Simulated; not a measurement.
**Single-point calculation of Ge2H5SF (charge −2)**

System: Ge2H5SF, charge −2.
Method: RKS PBE0-DH/aug-cc-pVDZ.

Some settings of this run were made unusual or wrong on purpose. The geometry comes from this level: PBE0-D4/def2-TZVP.

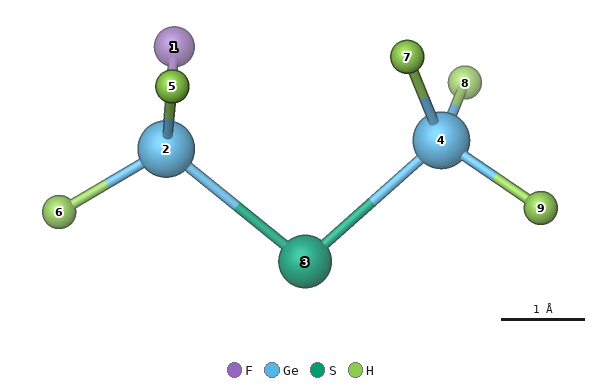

*The input geometry (ball-and-stick view, seen at a tilt; atoms are numbered from 1 in the order of the input). Sticks mark near contacts.*

Bond lengths as drawn: F–Ge 1.74 Å, Ge–H 1.53 to 1.54 Å and Ge–S 2.19 to 2.24 Å.

The input
```yaml
crystal:
  periodic: [false, false, false]
  atoms:
    - {symbol: F, position_ang: [1.000510, 1.675974, -1.149448]}
    - {symbol: Ge, position_ang: [-0.626168, 1.047961, -1.140806]}
    - {symbol: S, position_ang: [-0.521916, -1.128097, -0.881472]}
    - {symbol: Ge, position_ang: [0.533825, -1.168782, 1.088157]}
    - {symbol: H, position_ang: [-1.299941, 1.747989, 0.046568]}
    - {symbol: H, position_ang: [-1.234819, 1.352905, -2.512705]}
    - {symbol: H, position_ang: [0.032334, 0.008337, 1.938509]}
    - {symbol: H, position_ang: [2.047227, -1.071507, 0.867720]}
    - {symbol: H, position_ang: [0.157449, -2.510976, 1.726277]}
basis:
  gaussian: {orbitals: aug-cc-pVDZ}
total_charge: -2
hamiltonian: {xc: {name: PBE0-DH}}
```

Hardware: 4 threads of Arm Neoverse V2, 23 GiB of memory available, shared host.

Command:
```bash
dft run in.yaml --threads 4 --pin off --events-out ev --progress --plain --max-ram 10444MiB
```

Log
```
Functional definition: PBE0-DH
  name "PBE0-DH"
  cite "Brémond & Adamo, J. Chem. Phys. 135, 024106 (2011) doi:10.1063/1.3604569"
  cite "Perdew, Burke & Ernzerhof, Phys. Rev. Lett. 77, 3865 (1996) doi:10.1103/PhysRevLett.77.3865"
  parameter a = 1/2
  parameter c = 1/8
  exchange = (1 - a)*pbe_x + a*exact_x
  correlation = (1 - c)*pbe_c + c*(mp2_os + mp2_ss)
1724 factors; integrals over basis functions are off by at most 6.7e-4 eV
mean field evaluation 1: about -126628.9991 eV, gradient 4.9e1 eV
mean field evaluation 2: about -126629.2033 eV, gradient 4.9e1 eV
mean field evaluation 4: about -126636.4299 eV, gradient 1.0e1 eV
mean field evaluation 8: about -126636.8558 eV, gradient 1.1e0 eV
mean field evaluation 16: about -126636.9324 eV, gradient 2.7e-2 eV
mean field evaluation 32: about -126636.9325 eV, gradient 7.2e-5 eV
mean field evaluation 64: about -126636.0949 eV, gradient 5.1e0 eV
mean field evaluation 96: about -126636.5173 eV, gradient 3.6e0 eV
a density is far from that of the atoms, so the factors are made again for it
1766 factors; integrals over basis functions are off by at most 6.6e-4 eV
mean field evaluation 128: about -126636.9325 eV, gradient 1.3e-3 eV
mean field evaluation 160: about -126636.9290 eV, gradient 2.2e-1 eV
mean field evaluation 192: about -126636.7970 eV, gradient 6.7e-1 eV
mean field -126636.93248473 eV, -4653.8214312180 hartree, gradient 6.7e-6 eV, S^2 0.000000; 10 other end points of the search recorded, 0 dependent functions left out; unrestricted orbitals would lower it
24 core orbitals not correlated: weight in the atoms' cores, before any rotation towards them, 1.000 or more for the frozen orbitals, at most 0.000 for the correlated occupied ones
reference -126636.93250151 eV, -4653.8214318347 hartree; 24, 24 occupied and 119, 119 virtual orbitals, 1766 factors
second order -22.09458877 eV of doubles, -0.00000000 eV of singles
Total energy: -126639.69432511 eV, -4653.9229269798 hartree
```

What the run reported

```json
{"quantity": "outcome", "value": "converged"}
{"quantity": "total energy", "value": "−126639.6943 eV"}
{"quantity": "mean-field energy", "value": "−126636.9325 eV"}
{"quantity": "SCF solution under orbital rotations", "value": "stable within restricted orbitals"}
{"quantity": "wall time", "value": "44 s (CPU time 2.9 min)"}
{"quantity": "peak memory", "value": "0.68 GiB"}
```

What went wrong

The input was spoiled on purpose: charge. The program still converged, but the numbers can't be taken as results for the intended system.
